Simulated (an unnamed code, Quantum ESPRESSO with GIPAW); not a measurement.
# Solid-state NMR of K3GaF6 by GIPAW, part 2 of 2

Aim: the magnetic shielding tensor of every site in K3GaF6 and the field gradients at its nuclei.

Quantum ESPRESSO with GIPAW; PBE.

So far. Step 3 (Shieldings): Ga, K(1) and K(2) sit on cubic site symmetry, where the tensor must be isotropic. An axis of order three or more runs through F, so two principal values coincide and the skew is ±1. In this run the largest span is that of F (site symmetry 4mm), with principal values 280.1, 280.1 and 367.9 ppm. On F the most shielded direction lies along its short bond to Ga: a field along the bond can't mix the bonding orbital with those across it, so the paramagnetic term is smallest there.

**4. From shieldings to shifts**

A shielding is counted from the bare nucleus and a shift from a reference compound, with the opposite sign. A fitted line does better than one reference, as its slope takes up part of the functional's error.

Reference lines, from the same functional and files: 19F: δ = (115.5 − σ) / 1.179, zero at CFCl3, fitted to 7 measured values, from BaF2, CdF2, KF, LiF, MgF2, NaF and ZnF2, with a scatter of 6.5 ppm r.m.s. (CaF2 fall off this line, as semilocal functionals put their cations' empty d or f shells too low, and are left out), on σ without the shape term. Kinds of site that fitted badly were split off after the misses were seen, so the scatter is that of the points kept.

Covalently bonded atoms count as neighbours within 1.18 times the sum of their radii. Otherwise a cation's neighbours lie within 1.2 times its shortest bond (1.3 for large cations, each anion's radius taken off where they differ), and an anion's are the cations that count it.

```csv
site,atom no.,atoms in cell,surroundings,bonds (Å),δ_iso (ppm)
Ga,1,1,GaF6,1.818,-
K(1),2,1,KF6,2.515,-
K(2),3,2,KF12,3.083,-
F,5,6,bound to GaK5,1.82 to 3.08,-164.4
```

By surroundings the K shieldings are 6-coordinate: 1166.3; 12-coordinate: 1247.6 ppm.

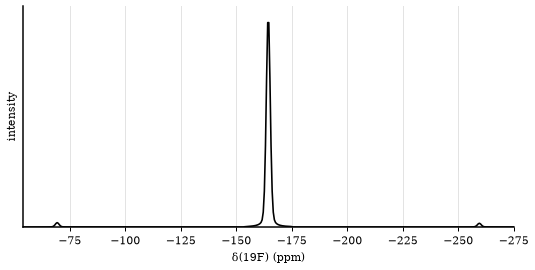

Simulated spectrum: 19F MAS at 62.5 kHz, 16.4 T (657.3 MHz), lines broadened by 2 ppm; rigid lattice, with dipolar and J couplings left out. Lines over 1.5 % of the strongest (ppm: area): -69.3: 0.02, -164.4: 1.00, -259.5: 0.02. Spinning sidebands lie 95.1 ppm apart.

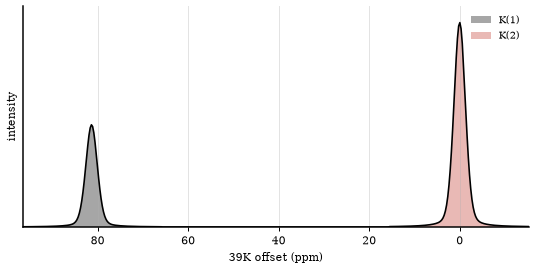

Simulated spectrum: 39K fast MAS, 7.05 T (14.0 MHz), lines broadened by 3 ppm; the axis counts ppm from the isotropic position of K(2), as −Δσ; rigid lattice, with dipolar and J couplings and satellite transitions left out. Most prominent maxima (ppm: height): 81.4: 0.50, 0.0: 1.00.

**5. Result**

Each row names what was changed: another cutoff tests the basis.

Changes of σ_iso (ppm) against the run above (PBE, cutoffs 70 and 420 Ry, mesh 3×3×3).

```csv
run,f-sum miss,Ga,K(1),K(2),F
cutoffs 85 and 510 Ry,0.0015,+0.3,-0.2,-0.2,-0.2
```

**6. What goes wrong with a poor setting**

One more run, with a slip of the kind that is easily made.

scf.in reads:

```
&control
  calculation = 'scf'
  prefix = 'x'
  outdir = './tmp/'
  pseudo_dir = './'
/
&system
  ibrav = 0
  nat = 10
  ntyp = 3
  ecutwfc = 70
  ecutrho = 420
  nbnd = 41
/
&electrons
  conv_thr = 1.0d-05
  mixing_beta = 0.7
  electron_maxstep = 100
/
ATOMIC_SPECIES
  Ga 69.723 Ga.pbe-dn-kjpaw_psl.1.0.0-gipaw.UPF
  K 39.098 K.pbe-spn-kjpaw_psl.1.0.0-gipaw.UPF
  F 18.998 F.pbe-n-kjpaw_psl.1.0.0-gipaw.UPF
CELL_PARAMETERS angstrom
  0.00000000 4.33245000 4.33245000
  4.33245000 0.00000000 4.33245000
  4.33245000 4.33245000 0.00000000
ATOMIC_POSITIONS crystal
  Ga 0.50000000 0.50000000 0.50000000
  K 0.00000000 0.00000000 0.00000000
  K 0.75000000 0.75000000 0.75000000
  K 0.25000000 0.25000000 0.25000000
  F 0.70980000 0.70980000 0.29020000
  F 0.29020000 0.29020000 0.70980000
  F 0.70980000 0.29020000 0.70980000
  F 0.29020000 0.70980000 0.70980000
  F 0.29020000 0.70980000 0.29020000
  F 0.70980000 0.29020000 0.29020000
K_POINTS automatic
  3 3 3 0 0 0
```

Launch:

```sh
> mpirun -np 4 pw.x -nk 4 -in scf.in > scf.out
```

This SCF reached its threshold; then the response:

nmr.in reads:

```
&inputgipaw
  job = 'nmr'
  prefix = 'x'
  tmp_dir = './tmp/'
  restart_mode = 'from_scratch'
  verbosity = 'low'
  q_gipaw = 0.01
  spline_ps = .true.
  conv_threshold = 1.0d-14
  use_nmr_macroscopic_shape = .true.
  pawproj(1) = .true.
  pawproj(2) = .true.
  pawproj(3) = .true.
/
```

Launch:

```sh
> mpirun -np 4 gipaw.x -nk 4 -in nmr.in > nmr.out
```

The program printed:

```text
[banner, memory and clock lines left out]
[a note of our patched build left out]

     Parallelizing q-star over 1 images

     IMPORTANT: XC functional enforced from input :
     Exchange-correlation= PBE
                           (   1   4   3   4   0   0   0)
     Any further DFT definition will be discarded
     Please, verify this is what you really want

     In Ga.pbe-dn-kjpaw_psl.1.0.0-gipaw.UPF the largest augmentation function (projectors 3 and 5, L = 1) is 5.5 times
     as large as its charge; the limit is 4.5
     Functions over the limit replaced by smooth ones with the moment of the charge, as in the saved run: 1
[...]
projs nearly linearly dependent: l=0  n1,n2= 1, 2  s=  0.99585241
[...]
alpha_pv=     53.3170 eV

     spline_ps is .false., expect some extrapolation errors

     q-space interpolation up to    84.00 Rydberg

     GIPAW job: nmr
     NMR macroscopic correction: yes
             0.6667          0.0000          0.0000
             0.0000          0.6667          0.0000
             0.0000          0.0000          0.6667
[...]
Ga      1    anisotropy:      0.00    eta:    0.0000
[...]
Atom  2  K   pos: (  0.000000  0.000000  0.000000)  Total sigma:        1171.77
[...]
K       2    anisotropy:     -0.00    eta:    0.0000
[...]
Atom  3  K   pos: (  1.060660  1.060660  1.060660)  Total sigma:        1253.14
[...]
K       3    anisotropy:      0.00    eta:    0.0000
[...]
Atom  4  K   pos: (  0.353553  0.353553  0.353553)  Total sigma:        1253.14
[...]
Atom  5  F   pos: (  0.707107  0.707107  1.003809)  Total sigma:         315.28
[...]
F       5    anisotropy:     87.71    eta:    0.0000
[...]
Atom  6  F   pos: (  0.707107  0.707107  0.410405)  Total sigma:         315.28
[...]
Atom  7  F   pos: (  0.707107  1.003809  0.707107)  Total sigma:         315.28
[...]
Atom  8  F   pos: (  1.003809  0.707107  0.707107)  Total sigma:         315.28
[...]
Atom  9  F   pos: (  0.707107  0.410405  0.707107)  Total sigma:         315.28
[...]
Atom 10  F   pos: (  0.410405  0.707107  0.707107)  Total sigma:         315.28
[...]
```

The run ends without an error, but the fault (a loose SCF threshold) moves σ_iso of Ga by -0.8 ppm (both without the shape term); the f-sum rule is missed by 0.0046 electrons. Here the result hardly suffers, which can't be known without the sound run. Errors of the ground-state wavefunctions pass into the induced current.

**7. Results**

| Quantity | Value |
| --- | --- |
| 19F shift | -164.4 ppm |
| 71Ga shielding without shape term | 1652 ppm |
| 39K shielding without shape term | 1166.3, 1247.6 ppm |

In words: 19F has one site (bound to GaK5), with isotropic shift -164.4 ppm. Going to cutoffs 85 and 510 Ry changes no isotropic shielding by more than 0.26 ppm, so the main run is converged in that respect. A finer mesh was not carried through on these files. This build of gipaw.x prints that it is not audited and that its numbers are no references by themselves. It also reports spline_ps as false although the input sets it; why was not traced.

[Banner, clock, file and message-heading lines were taken out of the pw.x and gipaw.x logs.]

[Logs are printed without paths, hosts, clocks, repeated set-up lines and the standing remarks that a program may print on its own settings, such as how far it seeks lower states.]

[Hosts, paths, dates, database ids (printed as entryN), source tags and the programs' standing remarks are cut or masked in the printed files.]

[Where no reference line passes its bar on scatter, no shift is given, so a measured shift of this compound may stand uncompared.]

[This study's Quantum ESPRESSO runs used a patched development version (8.0dev).]
